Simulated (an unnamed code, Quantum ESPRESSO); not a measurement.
System: SrCl2, space group Fm-3m.

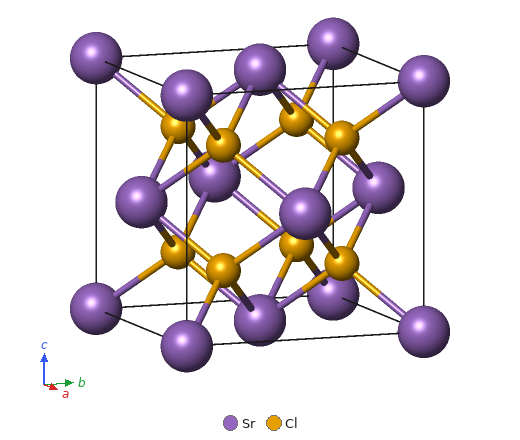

The structure (strontium purple, chlorine orange). Some periodic images of atoms are drawn too.

The structure is cubic, space group Fm-3m (No. 225). Conventional cell: a = 7.039 Å, b = 7.039 Å, c = 7.039 Å, α = 90.00°, β = 90.00°, γ = 90.00°. Sr has 8 Cl at 3.05 Å nearest. Nearest to Cl lie 4 Sr at 3.05 Å. Farther neighbours and most contacts between anions are not listed.

```
Sr Cl
1.0
    -3.51962    0.00000    3.51962
     0.00000    3.51962    3.51962
    -3.51962    3.51962    0.00000
Sr Cl
1 2
Direct
  0.00000 0.00000 0.00000
  0.75000 0.75000 0.75000
  0.25000 0.25000 0.25000
```

Level of theory: DFT PBE, scalar-relativistic, plane waves, GBRV ultrasoft pseudopotentials, in Quantum ESPRESSO 7.5. Run with cutoff 40 Ry, 6×6×6 k-mesh, fixed occupations, response threshold 1.00e-18, field response on, q point (0, 0, 0).

Question: What does the calculation give for the Born charge (rows field, columns displacement), before the sum rule?

Neutrality makes the Born charges add up to zero. The most electronegative element, Cl, alone carries negative charge. Symmetry leaves 2 kinds of site among the 3 atoms, and equivalent atoms share their principal values. Mean Born charge (rows field, columns displacement), before the sum rule: Sr1 2.50, Cl2 -1.25 e.

Born charge (rows field, columns displacement), before the sum rule (e), principal values of the symmetric part by kind of site:

```
atom  atoms with these values    low  middle   high   mean
 Sr1                        1   2.50    2.50   2.50   2.50
 Cl2                        2  -1.25   -1.25  -1.25  -1.25
```

In full for Cl2:

```
-1.25  0.00  0.00
 0.00 -1.25  0.00
 0.00  0.00 -1.25
```

Wall times in the study that this comes from, which may hold more runs than are used here (PBE, SrCl2, 3 atoms, k-mesh 6×6×6, cutoff 40 Ry), all on 4 MPI ranks of Arm Neoverse V1, shared host:

| program | run | wall time |
| --- | --- | --- |
| Quantum ESPRESSO's pw.x | SCF | 7.3 s |
| Quantum ESPRESSO's ph.x | phonons by linear response | 2.7 min |

Each time is that of one step. Some steps read the files of earlier runs, which need not all be listed here.

[Host names and launcher messages were left out of these logs when they were recorded.]

[Logs are printed without paths, hosts, clocks, repeated set-up lines and the standing remarks that a program may print on its own settings, such as how far it seeks lower states.]

[Hosts, paths, dates, database ids (printed as entryN), source tags and the programs' standing remarks are cut or masked in the printed files.]
